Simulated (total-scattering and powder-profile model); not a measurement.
# Li₂CoNiO₄: one structure, two pair distribution functions

Li₂CoNiO₄, triclinic, space group P1̄ (No. 2), with a = 2.976 Å, b = 5.054 Å, c = 5.057 Å, α = 109.0°, β = 91.1° and γ = 90.6° (computed by DFT). Both functions were computed from this structure, cut at Q = 25 Å⁻¹.

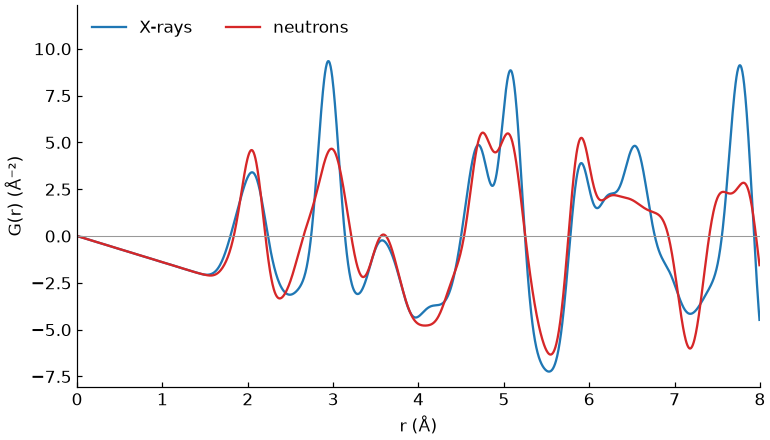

Every pair of atoms contributes at the same distance to both curves, but not with the same weight, since it counts by the product of what both atoms scatter. Co–Co pairs, nearest at 2.98 Å, have a weight of 5.39 with X-rays and 0.38 with neutrons (1 would be a pair of average scatterers). X-rays weigh atoms by their electrons (Ni 28, Co 27, O 8 and Li 3), neutrons by nuclear scattering lengths (Ni 10.3 fm, Co 2.5 fm, O 5.8 fm and Li −1.9 fm). The run says nothing on whether this crystal structure is the stable one.
